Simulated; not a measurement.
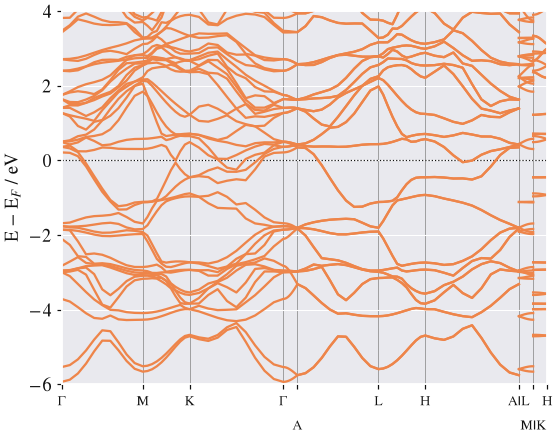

Band structure. Energies are counted from the Fermi level.

Q: What lattice type does the k path imply?

A: A hexagonal (primitive) lattice: the path Γ–M–K–Γ–A–L–H–A|L–M|K–H runs through the special points of its Brillouin zone.

Structure: Ti3C2, space group P6_3/mmc (No. 194), 10 atoms in the cell; a = 3.067 Å, c = 15.117 Å (hexagonal axes).

Level of theory: PBEsol, built-in PAW, no spin polarisation, no spin-orbit coupling, 10×10×2 k mesh, 420 eV cutoff, Fermi-Dirac smearing of 0.05 eV.

Q: Is there a gap at the Fermi level?

A: A metal: bands cross the Fermi level along this path.

Q: Which levels at Γ lie nearest to the Fermi level?

A: At Γ the nearest levels lie 1.69 eV below and 0.21 eV above the Fermi level.

The PAW data sets were made with another functional. The cell is at −5 GPa in this functional. The cell comes from a database of computed structures, and whether it is the stable form of this composition wasn't checked. Bands are joined in order of energy, so crossings between the computed points show as kinks or gaps.

Run time: the PBEsol band structure behind this (10 atoms in its input) took 15 s of wall time on 4 threads of Arm Neoverse V2, with a peak memory of 0.7 GiB. Command: `dft run input.yaml --threads 4 --pin off --max-ram 11264MiB --backend cpu --events-out ev --progress --plain --runs-dir out`. The host was shared, and the program was a development build.
